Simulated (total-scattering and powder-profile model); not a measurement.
# Peak widths in the powder pattern of RbCd₄As₃: size and strain

RbCd₄As₃, trigonal, space group R3̄m (No. 166); a = 4.475 Å and c = 36.946 Å. The lines were simulated for X-rays of 0.4959 Å with everything equal but the crystallites: large ones, ones of 100 nm and 30 nm, and ones with a microstrain of 0.4 %. The left panel shows the shape that the simulation gives one line, without its neighbours; the right one shows the widths of all lines.

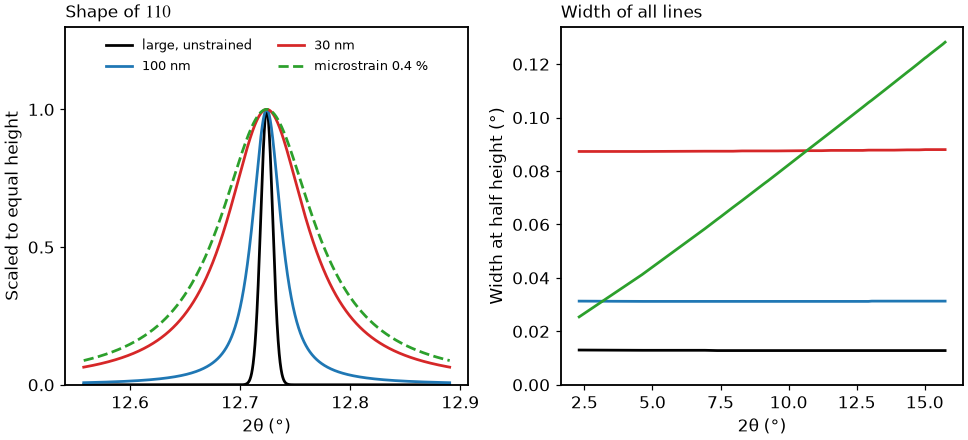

(110) at 12.7° is 0.013° wide for large, unstrained crystallites, which is the instrument's share, and 0.088° for crystallites of 30 nm. Scherrer's formula D = 0.9λ/(β cos θ), with the difference of 0.075° as β, gives 34 nm against the 30 nm put in; the two widths don't simply add, since the instrument's part is Gaussian and that of the size Lorentzian. Microstrain, a spread of the lattice constants, broadens lines by 4ε tan θ and so acts most at high angles (0.025° to 0.128° wide over this range at 0.4 %), while the size broadens them by 1/cos θ, nearly evenly at low angles. That difference tells the two apart.
